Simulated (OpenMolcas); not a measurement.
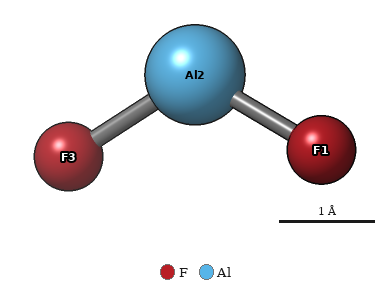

Figure 1. The structure as given in the input (ball-and-stick view, seen at a tilt; atoms are numbered from 1 in the order of the input). Sticks mark near contacts. Bond lengths as drawn: Al–F 1.65 Å.

# Run report: AlF2 (charge +1), energy and gradient calculation

AlF2, charge +1, computed with r2SCANh/6-31G*, RKS, C-PCM solvent methanol (OpenMolcas 26.06).

The geometry is that of the parent species in another charge or spin state. The geometry comes from this level: PBE0-D4/def2-TZVP.

### The program's output
```
--- Start Module: gateway ---

                                              &GATEWAY

                       available to each process: 1.9 GB of memory, 1 thread

++    Symmetry information:
      ---------------------

                    Character Table for C1

                             E
                    a        1  x, y, xy, Rz, z, xz, Ry, yz, Rx, I
--

++    Basis set information:
      ----------------------

      Basis set label: F.6-31G**....

      Electronic valence basis set:
      ------------------
      Associated Effective Charge   9.000000 au
      Associated Actual Charge      9.000000 au
      Nuclear Model: Point charge

      Shell  nPrim  nBasis  Cartesian Spherical Contaminant
         s      10       3        X
         p       4       2        X
         d       1       1        X

      Basis set label: AL.6-31G**....

      Electronic valence basis set:
      ------------------
      Associated Effective Charge  13.000000 au
      Associated Actual Charge     13.000000 au
      Nuclear Model: Point charge

      Shell  nPrim  nBasis  Cartesian Spherical Contaminant
         s      16       4        X
         p      10       3        X
         d       1       1        X

      Basis set label: F.6-31G**....

      Electronic valence basis set:
      ------------------
      Associated Effective Charge   9.000000 au
      Associated Actual Charge      9.000000 au
      Nuclear Model: Point charge

      Shell  nPrim  nBasis  Cartesian Spherical Contaminant
         s      10       3        X
         p       4       2        X
         d       1       1        X
--

++    Molecular structure info:
      -------------------------

                    ************************************************
                    **** Cartesian Coordinates / bohr, angstrom ****
                    ************************************************

     Center  Label                x              y              z                     x              y              z
        1      F1               1.007224      -2.572295       0.257759              0.533000      -1.361200       0.136400
        2      AL2              0.734537       0.520431       0.463361              0.388700       0.275400       0.245200
        3      F3              -1.762170       1.929410      -0.746064             -0.932500       1.021000      -0.394800

                    ***************************************
                    *    InterNuclear Distances / bohr    *
                    ***************************************

               1 F1            2 AL2           3 F3
    1 F1       0.000000
    2 AL2      3.111524        0.000000
    3 F3       5.379828        3.111507        0.000000

                    *******************************************
                    *    InterNuclear Distances / angstrom    *
                    *******************************************

               1 F1            2 AL2           3 F3
    1 F1       0.000000
    2 AL2      1.646548        0.000000
    3 F3       2.846883        1.646538        0.000000
--

            Nuclear Potential Energy             90.26075288 au

--- Stop Module: gateway /rc=_RC_ALL_IS_WELL_ ---

--- Start Module: seward ---

                                              &SEWARD

                       available to each process: 1.9 GB of memory, 1 thread

               SEWARD will generate:
                  Multipole Moment integrals up to order  2
                  Kinetic Energy integrals
                  Nuclear Attraction integrals (point charge)
                  One-Electron Hamiltonian integrals
                  Velocity integrals
                  Reaction Field integrals (PCM)
                  Orbital angular momentum around (  0.0843   0.0281   0.0496 )
                  Velocity quadrupole around (  0.0843   0.0281   0.0496 )
                  Two-Electron Repulsion integrals

                   Integrals are discarded if absolute value <: 1.00E-14
                   Integral cutoff threshold is set to       <: 1.00E-16

            Nuclear Potential Energy             90.26075288 au

      Basis set specifications :
      Symmetry species         a
      Basis functions           49

--- Stop Module: seward /rc=_RC_ALL_IS_WELL_ ---

--- Start Module: scf ---

                                                &SCF

                       available to each process: 1.9 GB of memory, 1 thread

 ###############################################################################
 ###     Minimized-density-differences option turned off!                    ###
 ###############################################################################
++    Input section:
      --------------

      Header of the integral files:

      Cartesian coordinates in angstrom:
      -----------------------------------------------------
      No.  Label        X            Y            Z
      -----------------------------------------------------
       1   F1         0.53300000  -1.36120000   0.13640000
       2   AL2        0.38870000   0.27540000   0.24520000
       3   F3        -0.93250000   1.02100000  -0.39480000
      -----------------------------------------------------
      Nuclear repulsion energy =   90.26075288
--

++    Orbital specifications:
      -----------------------

      Symmetry species               1
                                     a
      Frozen orbitals                0
      Aufbau                        15
      Start temperature = 0.500
      End temperature   = 0.010
      Temperature Factor= 0.460
      Deleted orbitals               0
      Total number of orbitals      49
      Number of basis functions     49
--

      Molecular charge                           1.000

      Polarizable Continuum Model (PCM) activated
      Solvent: methanol
      Version: Conductor
      Average area for surface element on the cavity boundary: 0.4000 angstrom^2
      Minimum radius for added spheres: 0.2000 angstrom
      Calculation type: equilibrium

      Numerical integration parameters
      --------------------------------
      Radial quadrature type:                         MHL
      Size of radial grid:                            75
      Lebedev angular grid:                           29
      Angular grid pruned with the crowding factor:  3.00E+00
                                 and fading factor:  6.00E+00
      Screening threshold for integral computation:   1.00E-11
      Radial quadrature accuracy:                     1.00E-25
      Maximum batch size:                             128
      AO values are stored on disk
      The same grid will be used for all iterations.

      DFT functional specifications
      -----------------------------
      Using Libxc version: 6.2.2
      Please cite the following reference:
      S. Lehtola, C. Steigemann, M. J.T. Oliveira, and M. A.L. Marques.,  SoftwareX 7, 1–5 (2018) doi:10.1016/j.softx.2017.11.002

      * r2SCANh: r2SCAN hybrid like TPSSh with 10% exact exchange

++    Optimization specifications:
      ----------------------------

      SCF Algorithm: Conventional
      D(i)-D(i-1) density differences are used
      Number of density matrices in core                 5
      Maximum number of NDDO SCF iterations            400
      Maximum number of HF SCF iterations              400
      Threshold for SCF energy change             1.00E-09
      Threshold for density matrix                1.00E-04
      Threshold for Fock matrix                   1.50E-04
      Threshold for linear dependence             1.00E-09
      Threshold at which DIIS is turned on        1.50E-01
      Maximum depth in the DIIS procedure                5
      Maximum depth in the BFGS Hessian update          30
      Threshold at which QNR/C2DIIS is turned on  7.50E-02
      Threshold for Norm(delta) (QNR/C2DIIS)      1.00E-03
      All orbitals punched on: SCFORB
--

      Input vectors read from INPORB
      Orbital file label: *Guess orbitals

++ Convergence information
                                   [...]      iterations: Energy and convergence statistics

Iter     Tot. [...]      One-elec.       Two-elec.     Energy      Max Dij or  Max Fij      DNorm      TNorm      AccCon     Time
         Energy          Energy          Energy        Change      Delta Norm                                                in Sec.
   1  -439.399083368  -589.923088257   173.505718599   0.00E+00    1.55E-01*   7.35E-01*    7.15E+00   8.13E+01   None         0.
   2  -440.583567550  -608.444825201   190.842971361  -1.18E+00*   4.23E-01*   2.81E-01*    2.51E+00   8.64E+01   EDIIS        0.
   3  -439.896794983  -586.931973079   170.016891806   6.87E-01*   9.65E-02*   1.21E-01*    2.63E+00   8.06E+01   EDIIS        0.
   4  -441.955104886  -606.429518004   187.456126828  -2.06E+00*   1.39E-01*   4.10E-02*    1.67E+00   8.61E+01   EDIIS        0.
   5  -441.982939825  -603.461909366   184.460683251  -2.78E-02*   1.04E-01*   5.16E-02*    7.52E-01   8.53E+01   EDIIS        0.
   6  -441.984300736  -607.270736979   188.268149953  -1.36E-03*   3.67E-03*   2.75E-02*    4.76E-01   8.63E+01   EDIIS        0.

       Fermi aufbau procedure completed!
      nOcc=   15

   7  -442.011361441  -605.294611399   186.264963667  -2.71E-02*   4.44E-04*   1.04E-03*    2.72E-02   8.58E+01   c2DIIS       0.
   8  -442.011395087  -605.365168918   186.335487541  -3.36E-05*   2.63E-04    7.35E-05     5.50E-03   8.58E+01   QNRc2DIIS    0.
   9  -442.011395075  -605.369324869   186.339643504   1.19E-08*   1.36E-04    9.66E-05     1.38E-03   8.58E+01   QNRc2DIIS    0.
  10  -442.011395150  -605.366063769   186.336382329  -7.57E-08*   1.77E-05    1.46E-05     5.52E-04   8.58E+01   QNRc2DIIS    0.
  11  -442.011395152  -605.366436962   186.336755520  -1.37E-09*   1.98E-06    1.06E-06     9.83E-05   8.58E+01   QNRc2DIIS    0.
  12  -442.011395152  -605.366430771   186.336749329  -6.37E-12    7.25E-07    5.65E-07     7.99E-06   8.58E+01   QNRc2DIIS    0.

       Convergence after  12 Iterations
--

 *****************************************************************************************************************************
 *                                             SCF/KS-DFT Program, Final results                                             *
 *                                                       Final Results                                                       *
 *****************************************************************************************************************************

::    Total KS-DFT energy                            -442.0113951519
      One-electron energy                            -605.3664307708
      Two-electron energy                             186.3367493289
      Nuclear repulsion energy                        -22.9817137099
      Kinetic energy (interpolated)                   439.3210307452
      Virial theorem                                    1.0061239144
      Total spin, S(S+1)                                0.0000000000
      Total spin, S                                     0.0000000000
      Max non-diagonal density matrix element           0.0000006173
      Max non-diagonal Fock matrix element              0.0000003338

      All orbitals with orbital energies smaller than  E(LUMO)+0.5 are printed

++    Molecular orbitals:
      -------------------

      Title: RKS-DFT orbitals

      Molecular orbitals for symmetry species 1: a

          Orbital            1         2         3         4         5         6         7         8         9        10
          Energy          -56.1532  -24.6528  -24.6526   -4.2444   -2.7631   -2.7618   -2.7586   -1.1508   -1.1436   -0.4549
          Occ. No.          2.0000    2.0000    2.0000    2.0000    2.0000    2.0000    2.0000    2.0000    2.0000    2.0000

          Orbital           11        12        13        14        15        16        17        18        19        20
          Energy           -0.4243   -0.3950   -0.3919   -0.3804   -0.3758   -0.0486    0.0584    0.0878    0.1033    0.2110
          Occ. No.          2.0000    2.0000    2.0000    2.0000    2.0000    0.0000    0.0000    0.0000    0.0000    0.0000

          Orbital           21        22        23
          Energy            0.2446    0.3044    0.3484
          Occ. No.          0.0000    0.0000    0.0000

--

++    Molecular charges:
      ------------------

      Mulliken charges per centre and basis function type
      ---------------------------------------------------

                F1      AL2     F3
      1s       1.9935  1.9988  1.9935
      2s       0.9412  1.9940  0.9412
      2px      1.1268  1.9918  1.0737
      2pz      1.1246  1.9907  1.1125
      2py      1.0527  1.9933  1.1179
      3s       0.0000  0.4452  0.0000
      3px      0.0000  0.1365  0.0000
      3pz      0.0000  0.1099  0.0000
      3py      0.0000  0.1832  0.0000
      *s       0.9702 -0.0276  0.9701
      *110     0.0022  0.0589  0.0024
      *101     0.0000  0.0237  0.0022
      *020     0.0398  0.0079  0.0139
      *011     0.0022  0.0454  0.0009
      *002     0.0079 -0.0352  0.0124
      *200     0.0080 -0.0125  0.0283
      *px      0.7724  0.0315  0.7156
      *pz      0.7735  0.0336  0.7605
      *py      0.6871  0.0269  0.7565
      Total    9.5022 10.9962  9.5016

      N-E     -0.5022  2.0038 -0.5016

      Total electronic charge=   30.000000

      Total            charge=    1.000000
--

++    Molecular properties:
      ---------------------

      Charge (e):
                      =    1.0000
      Dipole Moment (debye):
      Origin of the operator (angstrom)=    0.0446    0.0149    0.0263
                   X=  5.6173E+00               Y=  4.2563E+00               Z=  3.5816E+00           Total=  7.9056E+00
      Center of Charge (angstrom)
                     X=    1.21408465               Y=    0.90103665               Z=    0.77194395
      Quadrupole Moment (debye*angstrom):
      Origin of the operator (angstrom)=    0.0446    0.0149    0.0263
                  XX= -1.5184E+01              XY=  5.7021E+00              XZ=  1.7300E-02              YY= -2.0408E+01
                  YZ=  2.4008E+00              ZZ= -1.3737E+01
      In traceless form (debye*angstrom)
                  XX=  1.8880E+00              XY=  8.5532E+00              XZ=  2.5950E-02              YY= -5.9473E+00
                  YZ=  3.6011E+00              ZZ=  4.0593E+00
--

--- Stop Module: scf /rc=_RC_ALL_IS_WELL_ ---
--- Module scf spent 2 seconds ---

--- Start Module: alaska ---

                                              &ALASKA

                       available to each process: 1.9 GB of memory, 1 thread

                     Threshold for contributions to the gradient: 1.000E-07

                    ********************************************
                    * Symmetry Adapted Cartesian Displacements *
                    ********************************************

           Irreducible representation : a
           Basis function(s) of irrep: x, y, xy, Rz, z, xz, Ry, yz, Rx, I

 Basis Label        Type   Center Phase
   1   F1           x         1     1
   2   F1           y         1     1
   3   F1           z         1     1
   4   AL2          x         2     1
   5   AL2          y         2     1
   6   AL2          z         2     1
   7   F3           x         3     1
   8   F3           y         3     1
   9   F3           z         3     1

                     No automatic utilization of translational and rotational invariance of the energy is employed.

 DFT contribution computed for a moving grid.

 Conventional ERI gradients!

 **************************************************
 *              Molecular gradients               *
 **************************************************

  Irreducible representation: a
 ------------------------------------------------------------------------------------------
                              X                       Y                       Z
 ------------------------------------------------------------------------------------------
  F1               -3.29644942964880E-03    5.05605509071394E-03    2.82996327251789E-03
  AL2               1.27244728055587E-04   -2.28409284638964E-04   -3.67561817120965E-03
  F3                3.16920470158166E-03   -4.82764580607231E-03    8.45654898694370E-04
 ------------------------------------------------------------------------------------------

--- Stop Module: alaska /rc=_RC_ALL_IS_WELL_ ---

.##################.
.# Happy landing! #.
.##################.

    Timing: Wall=4.62 User=4.09 System=0.51
```

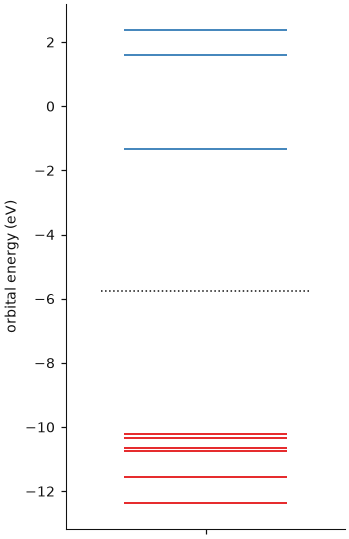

Figure 2. Orbital energies near the frontier; the dotted line parts filled from empty levels, and levels within 0.02 eV of each other stand side by side. Highest filled −10.23 eV, lowest empty −1.32 eV, 8.91 eV apart.

This output came from the following input.

### Input file
```
* AlF2 Kohn-Sham DFT
>>> EXPORT MOLCAS_PRINT=2
&GATEWAY
Coord=mol.xyz
Basis=6-31G*
Group=NoSym
RF-Input
PCM-Model
Solvent=methanol
Conductor
End of RF-Input
&SEWARD
&SCF
Charge=1
KSDFT=HYB_MGGA_XC_R2SCANH
PrOrbitals=1 1
&ALASKA
```

### File mol.xyz
```
3

F      0.533000    -1.361200     0.136400
Al     0.388700     0.275400     0.245200
F     -0.932500     1.021000    -0.394800
```

Run as:
```bash
export MOLCAS_MEM=1860
pymolcas mol.input > mol.log
```

### Results in brief

| quantity | value |
| --- | --- |
| outcome | converged |
| total energy | −442.011395 hartree |
| basis functions | 49 |
| largest force | 0.343 eV/Å |
| HOMO | −10.23 eV |
| LUMO | −1.32 eV |
| hardware | 1 thread of Arm Neoverse V2, 24 GiB of memory available, shared host |
| wall time | 4.8 s |
| peak memory | 0.38 GiB |
